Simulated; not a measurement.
# OH (SMILES [OH]) at 6 levels

We compute a comparison of 6 runs (UB2PLYP/3-21G, UHSE06/3-21G, U-wB97M-V/cc-pVDZ, UPBE/cc-pVDZ, UMP2/3-21G, UBCCD(T)/3-21G) of OH. 

The results are computed with an electronic-structure code.

62 further runs of the same task are left out: 62 set aside as unsound or not needed.

**Experimental background.**

The best established values for the free radical concern the A ²Σ⁺–X ²Π transition. Comb-referenced laser-induced fluorescence on a cold molecular beam puts the v = 0 origin of A at 971954529.2 MHz for ¹⁶OH and at 973940524.8 MHz for ¹⁶OD, the latter with errors of 0.021 and 0.062 MHz [1]. These are origins of an effective Hamiltonian written in N². The stretch is softer in A than in X, so zero-point energy lowers the origin by roughly 280 cm⁻¹ in OH and 200 cm⁻¹ in OD relative to the difference between the potential minima.

For OD, a fit to earlier term values gives 32528.873 cm⁻¹, counted from the lowest X level [2]. This is about 42 cm⁻¹ above the beam value because the zero of energy differs.

The rotational constants of A (v = 0) are 508601.5809 ± 0.0053 MHz for OH and 271124.841 ± 0.013 MHz for OD [1]. For X (v = 0), a global fit from earlier work gives 555661.4693 and 296158.6891 MHz [1], while another set based on earlier data has 18.5504 and 9.8831 cm⁻¹ [2]. The two OH values differ by about 0.016 cm⁻¹, probably through the form of the Hamiltonian. The spin-orbit constant of X in OH, also from earlier data, is −139.0746 cm⁻¹ [2].

Hyperfine constants of A (v = 0) come from fits that join the beam lines to earlier splittings. For the proton, b_F is 772.077 ± 0.026 MHz and c is 161.732 ± 0.068 MHz; for the deuteron they are 118.468 ± 0.020 and 24.863 ± 0.056 MHz, with eQq₀ = 0.277 ± 0.026 MHz [1]. The ratios of H to D, near 6.5, are those expected from the nuclear moments.

The D ²Σ⁻ state was measured by vacuum-ultraviolet Fourier-transform absorption in discharges through water vapour and helium. Counted from the lowest X level, its v = 0 and v = 1 origins are 81798.3457 ± 0.0084 and 84361.745 ± 0.033 cm⁻¹ in OH, and 81904.8700 ± 0.0092 and 83813.5024 ± 0.0059 cm⁻¹ in OD [2]. The vibrational intervals are thus 2563.40 and 1908.63 cm⁻¹. In OD, B is 8.22893 ± 0.00045 cm⁻¹ for v = 0 and 8.0568 ± 0.0059 cm⁻¹ for v = 1 [2].

Matrix values are less direct. The OH stretch lies at 3548.5 cm⁻¹ in irradiated, carbon-doped solid argon at 10 K [4]. A harmonic frequency for the free radical should be roughly 190 cm⁻¹ higher, mostly through anharmonicity, with some 20 cm⁻¹ due to the matrix. In solid neon at 7 K, OH from photolysed trace water shows sharp lines at 308 and 283 nm [3], which match the 0–0 and 1–0 bands of A–X.

The most doubtful value for structural comparison is B = 15.201 ± 0.014 cm⁻¹ for D (v = 0) in OH, a locally perturbed level fitted with higher-order terms [2]. It is about two per cent below what mass scaling from OD gives.

Sources

[1] "Precision spectra of $A\, ^2\Sigma^+,v'=0 \leftarrow X\, ^2\Pi_{3/2},v''=0,J''=3/2$ transitions in $^{16}$OH and $^{16}$OD" (2018, arXiv:1805.10194)
[2] "High-resolution one-photon absorption spectroscopy of the $D\,{}^2\Sigma^- \leftarrow X\,{}^2\Pi$ system of radical OH and OD" (2017, arXiv:1709.02509)
[3] "Can neutral and ionized PAHs be carriers of the UV extinction bump and the diffuse interstellar bands?" (2011, arXiv:1108.2972)
[4] "Laboratory experiments on the low temperature formation of carbonaceous grains in the ISM" (2017, arXiv:1710.08445)

The runs below aren't set against these values.

### Step 1. The molecule

OH: 2 atoms, total charge 0, spin state doublet. SMILES: `[OH]`. The H2–O1 distance was set to 1.204 Å, away from the relaxed value.

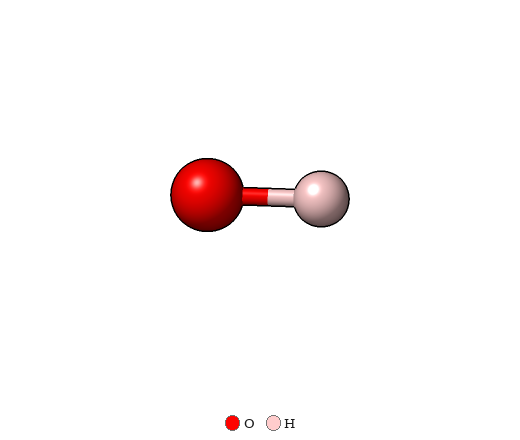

The structure, seen from a chosen angle (oxygen red, hydrogen pink).

### Step 2. A single-point energy at UB2PLYP/3-21G (run 1)

The input, in.yaml:

```yaml
crystal:
  periodic: [false, false, false]
  atoms:
    - {symbol: O, position_ang: [0.617642, -0.197741, 0.318638]}
    - {symbol: H, position_ang: [-0.411770, 0.131830, -0.212430]}
basis:
  gaussian:
    orbitals: 3-21G.json
total_charge: 0
magnetization:
  spin_polarized: true
  initial_magnetization: 1
hamiltonian:
  xc: {name: B2PLYP}
correlation:
  frozen_orbitals: {H: 0, O: 1}
accuracy: high
```

The basis set 3-21G is read from a file made from the Basis Set Exchange's data (not shown).

Run with:

```console
$ dft run in.yaml --threads 1 --pin off --max-ram 2610MiB --events-out events.jsonl --progress --plain --runs-dir runs
```

Standard output:

```text
Warning: RAYON_NUM_THREADS=1 ignored (pool sized by the plan → 1); use --threads N
Functional definition: B2PLYP
  name "B2PLYP"
  parameter a = 0.53
  parameter c = 0.27
  exchange = (1 - a)*b88_x + a*exact_x
  correlation = (1 - c)*lyp_c + c*(mp2_os + mp2_ss)
150 factors; integrals over basis functions are off by at most 5.6e-9 eV
mean field evaluation 1: about -2044.8520 eV, gradient 1.2e1 eV
mean field evaluation 2: about -2044.8517 eV, gradient 1.2e1 eV
mean field evaluation 4: about -2045.5778 eV, gradient 6.5e-1 eV
mean field evaluation 8: about -2045.5808 eV, gradient 2.3e-2 eV
mean field evaluation 16: about -2045.5808 eV, gradient 1.8e-6 eV
mean field -2045.58080093 eV, -75.1737078897 hartree, gradient 4.1e-8 eV, S^2 0.758655; 0 other end points of the search recorded, 0 dependent functions left out
1 core orbitals not correlated: weight in the atoms' cores, before any rotation towards them, 1.000 or more for the frozen orbitals, at most 0.000 for the correlated occupied ones
reference -2045.58081066 eV, -75.1737082472 hartree; 4, 3 occupied and 6, 7 virtual orbitals, 150 factors
second order -3.07749857 eV of doubles, -0.00000000 eV of singles
Total energy: -2046.41173527 eV, -75.2042441635 hartree
```

Wall time 0.4 s (1 thread of Arm Neoverse V2, shared host).

### Step 3. A single-point energy at UHSE06/3-21G (run 2)

The input, molecule.yaml:

```yaml
crystal:
  periodic: [false, false, false]
  atoms:
    - {symbol: O, position_ang: [0.617642, -0.197741, 0.318638]}
    - {symbol: H, position_ang: [-0.411770, 0.131830, -0.212430]}
basis:
  gaussian:
    orbitals: 3-21G.json
magnetization:
  spin_polarized: true
  initial_magnetization: 1
hamiltonian:
  xc: {name: HSE06}
accuracy: high
```

The basis set 3-21G is read from a file made from the Basis Set Exchange's data (not shown).

Run with:

```console
$ dft run molecule.yaml --threads 1 --pin off --max-ram 2610MiB --events-out events.jsonl --progress --plain --runs-dir runs
```

Standard output:

```text
Warning: RAYON_NUM_THREADS=1 ignored (pool sized by the plan → 1); use --threads N
Functional definition: HSE06
  name "HSE06"
  parameter a = 0.25
  parameter omega = 0.11/bohr
  exchange = pbe_x - a*pbe_x_sr(omega) + a*exact_x_sr(omega)
  correlation = pbe_c
150 factors; integrals over basis functions are off by at most 5.6e-9 eV
41 factors; integrals over basis functions are off by at most 5.6e-10 eV
mean field evaluation 1: about -2045.5485 eV, gradient 1.3e1 eV
mean field evaluation 2: about -2045.1064 eV, gradient 1.8e1 eV
mean field evaluation 4: about -2046.3692 eV, gradient 2.6e-1 eV
mean field evaluation 8: about -2046.3694 eV, gradient 3.5e-3 eV
mean field evaluation 16: about -2046.3694 eV, gradient 3.6e-8 eV
mean field -2046.36939651 eV, -75.2026882428 hartree, gradient 3.7e-8 eV, S^2 0.754300; 0 other end points of the search recorded, 0 dependent functions left out
reference -2046.36939747 eV, -75.2026882781 hartree; 5, 4 occupied and 6, 7 virtual orbitals, 150 factors
Total energy: -2046.36939747 eV, -75.2026882781 hartree
```

It took 0.52 s on 1 thread of Arm Neoverse V2, shared host.

Run 3 isn't shown in full; the table further down has it.

### Step 4. A single-point energy at UPBE/cc-pVDZ (run 4)

The input, job.yaml:

```yaml
crystal:
  periodic: [false, false, false]
  atoms:
    - {symbol: O, position_ang: [0.617642, -0.197741, 0.318638]}
    - {symbol: H, position_ang: [-0.411770, 0.131830, -0.212430]}
basis:
  gaussian: {orbitals: cc-pVDZ}
magnetization: {spin_polarized: true, initial_magnetization: 1}
hamiltonian: {xc: pbe}
accuracy: high
```

Run with:

```console
$ dft run job.yaml --threads 1 --pin off --max-ram 2610MiB --events-out events.jsonl --progress --plain --runs-dir runs
```

Standard output:

```text
Warning: RAYON_NUM_THREADS=1 ignored (pool sized by the plan → 1); use --threads N
Functional definition: PBE
  name "PBE"
  parameter kappa = 0.804
  parameter beta = 0.06672455060314922
  exchange = pbe_x(kappa = kappa, mu = beta*pi^2/3)
  correlation = pbe_c(beta = beta)
304 factors; integrals over basis functions are off by at most 2.0e-9 eV
mean field evaluation 1: about -2056.4302 eV, gradient 1.8e1 eV
mean field evaluation 2: about -2053.0298 eV, gradient 3.3e1 eV
mean field evaluation 4: about -2057.7956 eV, gradient 4.1e-1 eV
mean field evaluation 8: about -2057.7964 eV, gradient 3.5e-3 eV
mean field evaluation 16: about -2057.7964 eV, gradient 1.2e-8 eV
mean field -2057.79641095 eV, -75.6226232779 hartree, gradient 1.2e-8 eV, S^2 0.753055; 1 other end points of the search recorded, 0 dependent functions left out
reference -2057.79641236 eV, -75.6226233298 hartree; 5, 4 occupied and 14, 15 virtual orbitals, 304 factors
Total energy: -2057.79641236 eV, -75.6226233298 hartree
```

Run time: 0.56 s. Hardware: 1 thread of Arm Neoverse V2, shared host.

Run 5 isn't shown in full; the table further down has it.

### Step 5. The energy at UBCCD(T)/3-21G (run 6)

molecule.yaml: that of step 3 with these lines changed.

```diff
@@ -11,4 +11,7 @@
   initial_magnetization: 1
-hamiltonian:
-  xc: {name: HSE06}
+correlation:
+  method: bccd_t
+  frozen_orbitals: {H: 0, O: 1}
 accuracy: high
+scf:
+  omitted_lower_state_checks: [cluster_reference, increment]
```

The basis set 3-21G is read from a file made from the Basis Set Exchange's data (not shown).

Run with:

```console
$ dft run molecule.yaml --threads 1 --pin off --max-ram 2610MiB --events-out events.jsonl --progress --plain --runs-dir runs
```

Standard output:

```text
Warning: RAYON_NUM_THREADS=1 ignored (pool sized by the plan → 1); use --threads N
[... 12 lines left out ...]
1 core orbitals not correlated: weight in the atoms' cores, before any rotation towards them, 1.000 or more for the frozen orbitals, at most 0.000 for the correlated occupied ones
[... 24 lines left out ...]
Total energy: -2042.21498889 eV, -75.0500165787 hartree
Checks for a lower state left out: cluster_reference, increment
```

It took 0.3 s on 1 thread of Arm Neoverse V2, shared host.

### Step 6. Overview of the runs

```csv
run,level,frozen core orbitals,energy (Eh),⟨S²⟩,wall time
1,UB2PLYP/3-21G,1,-75.204244,0.759,0.4 s
2,UHSE06/3-21G,–,-75.202688,0.754,0.52 s
3,U-wB97M-V/cc-pVDZ,–,-75.677619,0.754,3.6 s
4,UPBE/cc-pVDZ,–,-75.622623,0.753,0.56 s
5,UMP2/3-21G,1,-75.035347,0.786,0.08 s
6,UBCCD(T)/3-21G,1,-75.050017,0.786,0.3 s
```

### Step 7. What came out

| quantity | value |
| --- | --- |
| run 6: total energy | -75.05002 Eh |
| run 6: correlation energy (1 core orbital frozen) | -105.1 mEh |
| run 6: (T) correction | -1.11 mEh |
| run 6: ⟨S²⟩ of the reference determinant | 0.786 |

In words: Totals of different functionals can't be ranked against each other. All runs together took 5.5 s, the longest 3.6 s.
